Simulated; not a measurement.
# AlP (F-43m): refractive index against wavelength

The refractive index of AlP (F-43m) below the direct gap (3.35 eV on the mesh) is read from one computed spectrum, n = √(Re ε).

Cell: a, b, c = 3.854, 3.854, 3.854 Å (primitive vectors), 2 atoms.

Method: PBE, independent particles, k-mesh 12×12×12 with interpolation inside its cells, Gaussian parameter 0.15 eV.

Launch of the response step: `dft run input.yaml --threads 4 --pin off --max-ram 8192MiB --backend cpu --events-out ev --progress --plain --runs-dir out`. The run took 5 s, on 4 threads of Arm Neoverse V1 (shared host).

```
wavelength (nm)  photon energy E (eV)       n
           1550                 0.800  2.9867
           1310                 0.946  3.0017
           1064                 1.165  3.0296
            850                 1.459  3.0785
            700                 1.771  3.1481
            633                 1.959       ?
            532                 2.331  3.3351
```

In the single-oscillator model n² − 1 = E₀E_d/(E₀² − E²), so 1/(n² − 1) = E₀/E_d − E²/(E₀E_d) is linear in E².

Working, on the rows shown:

| x = E² (eV²) | y = 1/(n² − 1) |
| --- | --- |
| 0.639837 | 0.126257 |
| 0.895757 | 0.124841 |
| 1.35784 | 0.122272 |
| 2.12762 | 0.117964 |
| 3.13716 | 0.112227 |
| 5.43137 | 0.098786 |

Means: x̄ = 2.2649, ȳ = 0.11706. Σ(x − x̄)(y − ȳ) = -0.09253, Σ(x − x̄)² = 16.14. Slope = -0.09253 / 16.14 = -0.005731; intercept = ȳ − slope · x̄ = 0.13004. Turned back into n, the line misses the rows shown by at most 0.0021.

Question: What does the fit predict for the withheld row, and how well does it do?

Answer: At x = 3.8364 the line gives y = 0.10805, that is 3.2023. The run gave 3.2003, so the interpolation is off by 0.002, 0.6 % of the range in the table.

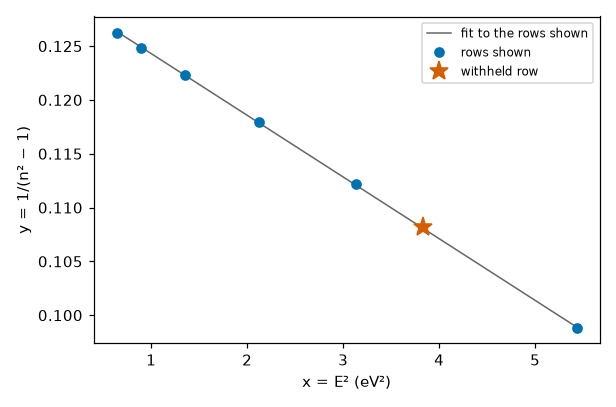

Refitted with all rows, the slope is -0.00572 and the intercept 0.13003. These give E₀ = √(intercept/−slope) = 4.77 eV and E_d = E₀/intercept = 36.7 eV; E₀ is 1.4 times the direct gap. The electronic limit at long wavelengths, without lattice vibrations, is n = √(1 + 1/intercept) = 2.948. The cell comes from an older database entry, whose edges can be off by a per cent or so. Excitons are left out and so are local fields; PBE gaps are as a rule too small.

[Logs are printed without paths, hosts, clocks, repeated set-up lines and the standing remarks that a program may print on its own settings, such as how far it seeks lower states.]
